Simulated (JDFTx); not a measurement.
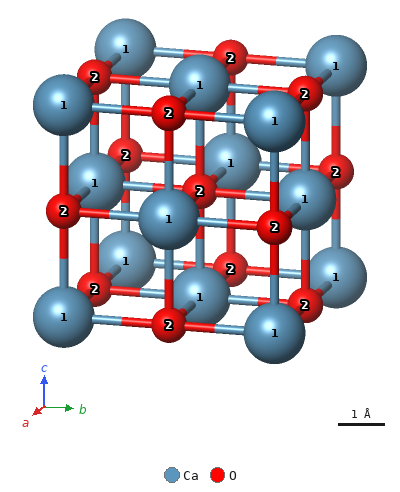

Fig. 1: The structure as given in the input (ball-and-stick view of the cell 4 times as large as that of the calculation, set on its symmetry axes, seen slightly off an axis; atoms are numbered from 1 in the order of the input). An atom can appear more than once, as a periodic image.

# CaO: band-structure run

The run: band-structure run of CaO (2 atoms in the cell). Method and program: Kohn-Sham DFT of a periodic cell, LDA, PseudoDojo-SR-LDA-0.4.1-standard, no spin polarisation (JDFTx 1.7.0 (patched build)).

The structure derives from a Materials Project entry.

## The input
```
include CaO.lattice
coords-type Lattice
include CaO.ionpos

ion-species pseudo/Ca.upf
ion-species pseudo/O.upf
elec-cutoff 42 336
elec-ex-corr lda-PW
elec-smearing Fermi 0.0018374661
elec-n-bands 14
electronic-minimize nIterations 30 energyDiffThreshold 1e-06
davidson-band-ratio 1.3
forces-output-coords Cartesian
include path.kpoints
symmetries none
fix-electron-density run.$VAR

dump-name bands.$VAR
dump End Ecomponents EigStats BandEigs Kpoints Forces
```

## File CaO.lattice
```
lattice \
    0.0000000000     4.5420619907     4.5420619907 \
    4.5420619907     0.0000000000     4.5420619907 \
    4.5420619907     4.5420619907     0.0000000000
```

## File CaO.ionpos
```
ion Ca     0.0000000000     0.0000000000     0.0000000000 1
ion O      0.5000000000     0.5000000000     0.5000000000 1
```

## File path.kpoints
```
kpoint +0.0000000000 +0.0000000000 +0.0000000000 0.020000000000
kpoint +0.0714285714 +0.0000000000 +0.0714285714 0.020000000000
kpoint +0.1428571429 +0.0000000000 +0.1428571429 0.020000000000
kpoint +0.2142857143 +0.0000000000 +0.2142857143 0.020000000000
kpoint +0.2857142857 +0.0000000000 +0.2857142857 0.020000000000
kpoint +0.3571428571 +0.0000000000 +0.3571428571 0.020000000000
kpoint +0.4285714286 +0.0000000000 +0.4285714286 0.020000000000
kpoint +0.5000000000 +0.0000000000 +0.5000000000 0.020000000000
kpoint +0.5000000000 +0.0833333333 +0.5833333333 0.020000000000
kpoint +0.5000000000 +0.1666666667 +0.6666666667 0.020000000000
kpoint +0.5000000000 +0.2500000000 +0.7500000000 0.020000000000
kpoint +0.4375000000 +0.3125000000 +0.7500000000 0.020000000000
kpoint +0.3750000000 +0.3750000000 +0.7500000000 0.020000000000
kpoint +0.3281250000 +0.3281250000 +0.6562500000 0.020000000000
kpoint +0.2812500000 +0.2812500000 +0.5625000000 0.020000000000
kpoint +0.2343750000 +0.2343750000 +0.4687500000 0.020000000000
kpoint +0.1875000000 +0.1875000000 +0.3750000000 0.020000000000
kpoint +0.1406250000 +0.1406250000 +0.2812500000 0.020000000000
kpoint +0.0937500000 +0.0937500000 +0.1875000000 0.020000000000
kpoint +0.0468750000 +0.0468750000 +0.0937500000 0.020000000000
kpoint +0.0000000000 +0.0000000000 +0.0000000000 0.020000000000
kpoint +0.0833333333 +0.0833333333 +0.0833333333 0.020000000000
kpoint +0.1666666667 +0.1666666667 +0.1666666667 0.020000000000
kpoint +0.2500000000 +0.2500000000 +0.2500000000 0.020000000000
kpoint +0.3333333333 +0.3333333333 +0.3333333333 0.020000000000
kpoint +0.4166666667 +0.4166666667 +0.4166666667 0.020000000000
kpoint +0.5000000000 +0.5000000000 +0.5000000000 0.020000000000
kpoint +0.5250000000 +0.4500000000 +0.5250000000 0.020000000000
kpoint +0.5500000000 +0.4000000000 +0.5500000000 0.020000000000
kpoint +0.5750000000 +0.3500000000 +0.5750000000 0.020000000000
kpoint +0.6000000000 +0.3000000000 +0.6000000000 0.020000000000
kpoint +0.6250000000 +0.2500000000 +0.6250000000 0.020000000000
kpoint +0.5625000000 +0.2500000000 +0.6875000000 0.020000000000
kpoint +0.5000000000 +0.2500000000 +0.7500000000 0.020000000000
kpoint +0.5000000000 +0.2916666667 +0.7083333333 0.020000000000
kpoint +0.5000000000 +0.3333333333 +0.6666666667 0.020000000000
kpoint +0.5000000000 +0.3750000000 +0.6250000000 0.020000000000
kpoint +0.5000000000 +0.4166666667 +0.5833333333 0.020000000000
kpoint +0.5000000000 +0.4583333333 +0.5416666667 0.020000000000
kpoint +0.5000000000 +0.5000000000 +0.5000000000 0.020000000000
kpoint +0.4791666667 +0.4791666667 +0.5416666667 0.020000000000
kpoint +0.4583333333 +0.4583333333 +0.5833333333 0.020000000000
kpoint +0.4375000000 +0.4375000000 +0.6250000000 0.020000000000
kpoint +0.4166666667 +0.4166666667 +0.6666666667 0.020000000000
kpoint +0.3958333333 +0.3958333333 +0.7083333333 0.020000000000
kpoint +0.3750000000 +0.3750000000 +0.7500000000 0.020000000000
kpoint +0.6250000000 +0.2500000000 +0.6250000000 0.020000000000
kpoint +0.5833333333 +0.1666666667 +0.5833333333 0.020000000000
kpoint +0.5416666667 +0.0833333333 +0.5416666667 0.020000000000
kpoint +0.5000000000 +0.0000000000 +0.5000000000 0.020000000000
```

Run on 1 thread of AMD EPYC (Zen 5), 32 GiB of memory available, shared host.

Command:
```bash
jdftx -c 1 -i bands.in -o bands.out
```

## Log
```
*************** JDFTx 1.7.0 (patched build) ***************

Input parsed successfully to the following command list (including defaults):
[... the input with its defaults ...]

---------- Initializing the Grid ----------
R =
[            0      4.54206      4.54206  ]
[      4.54206            0      4.54206  ]
[      4.54206      4.54206            0  ]
unit cell volume = 187.408
G =
[  -0.691667   0.691667   0.691667  ]
[   0.691667  -0.691667   0.691667  ]
[   0.691667   0.691667  -0.691667  ]
Minimum fftbox size, Smin = [  56  56  56  ]
Chosen fftbox size, S = [  56  56  56  ]

---------- Initializing tighter grid for wavefunction operations ----------
R =
[            0      4.54206      4.54206  ]
[      4.54206            0      4.54206  ]
[      4.54206      4.54206            0  ]
unit cell volume = 187.408
G =
[  -0.691667   0.691667   0.691667  ]
[   0.691667  -0.691667   0.691667  ]
[   0.691667   0.691667  -0.691667  ]
Minimum fftbox size, Smin = [  40  40  40  ]
Chosen fftbox size, S = [  40  40  40  ]

---------- Exchange Correlation functional ----------
Initalized Slater LDA exchange.
Initalized Perdew-Wang LDA correlation.

---------- Setting up pseudopotentials ----------
Width of ionic core gaussian charges (only for fluid interactions / plotting) set to 0

Reading pseudopotential file 'pseudo/Ca.upf':
  'Ca' pseudopotential, 'SLA  PW   NOGX NOGC' functional
  Generated using ONCVPSP code by D. R. Hamann
  10 valence electrons, 3 orbitals, 6 projectors, 1001 radial grid points, with lMax = 2
    3S    l: 0   occupation:  2.0   eigenvalue: -1.721060
    3P    l: 1   occupation:  6.0   eigenvalue: -1.028448
    4S    l: 0   occupation:  2.0   eigenvalue: -0.142010
  Core radius for overlap checks: 1.78 bohrs.

Reading pseudopotential file 'pseudo/O.upf':
  'O' pseudopotential, 'SLA  PW   NOGX NOGC' functional
  Generated using ONCVPSP code by D. R. Hamann
  6 valence electrons, 2 orbitals, 5 projectors, 926 radial grid points, with lMax = 2
    2S    l: 0   occupation:  2.0   eigenvalue: -0.872925
    2P    l: 1   occupation:  4.0   eigenvalue: -0.338004
  Core radius for overlap checks: 1.39 bohrs.

Initialized 2 species with 2 total atoms.

Folded 50 k-points by 1x1x1 to 50 k-points.

---------- Setting up k-points, bands, fillings ----------
No reducable k-points.
Computing the number of bands and number of electrons
Calculating initial fillings.
nElectrons:  16.000000   nBands: 14   nStates: 50

----- Setting up reduced wavefunction bases (one per k-point) -----
average nbasis = 2437.280 , ideal nbasis = 2436.448

---------- Setting up ewald sum ----------
Optimum gaussian width for ewald sums = 2.062926 bohr.
Real space sum over 1331 unit cells with max indices [  5  5  5  ]
Reciprocal space sum over 2197 terms with max indices [  6  6  6  ]

---------- Allocating electronic variables ----------
Reading n from file 'run.n' ... done
Initializing wave functions:  linear combination of atomic orbitals
Note: number of bands (14) exceeds available atomic orbitals (9)

----------- Band structure minimization -------------
Minimization will be done independently for each quantum number.

---- Minimization of quantum number:     0  [ +0.0000000 +0.0000000 +0.0000000 ]  0.040000000 ----
BandDavidson: Iter:   0  Eband: +0.149295428131330
BandDavidson: Iter:   1  Eband: +0.091447535985627  dEband: -5.784789e-02
BandDavidson: Iter:   2  Eband: +0.073481567099506  dEband: -1.796597e-02
BandDavidson: Iter:   3  Eband: +0.064503829561338  dEband: -8.977738e-03
[... 838 lines of inner loops ...]
BandDavidson: Iter:  13  Eband: +0.065089185029040  dEband: -1.235652e-06
BandDavidson: Iter:  14  Eband: +0.065088797351152  dEband: -3.876779e-07
BandDavidson: Converged (dEband<1.000000e-06)
	FillingsUpdate:  mu: +0.349869020  nElectrons: 16.000000

Dumping 'bands.eigStats' ...
	eMin: -1.094123 at state 0 ( [ +0.000000 +0.000000 +0.000000 ] spin 0 )
	HOMO: +0.271126 at state 20 ( [ +0.000000 +0.000000 +0.000000 ] spin 0 )
	mu  : +0.349869
	LUMO: +0.399451 at state 49 ( [ +0.500000 +0.000000 +0.500000 ] spin 0 )
	eMax: +0.771861 at state 33 ( [ +0.500000 +0.250000 -0.250000 ] spin 0 )
	HOMO-LUMO gap: +0.128326
	Optical gap  : +0.142128 at state 49 ( [ +0.500000 +0.000000 +0.500000 ] spin 0 )
Done!
```

## Summary

- outcome: converged
- space group (tolerance 0.01 Å): Fm-3m (225)
- electrons treated: 16
- gap on the band path: 3.49 eV
- wall time: 13 s
- peak memory: 0.09 GiB
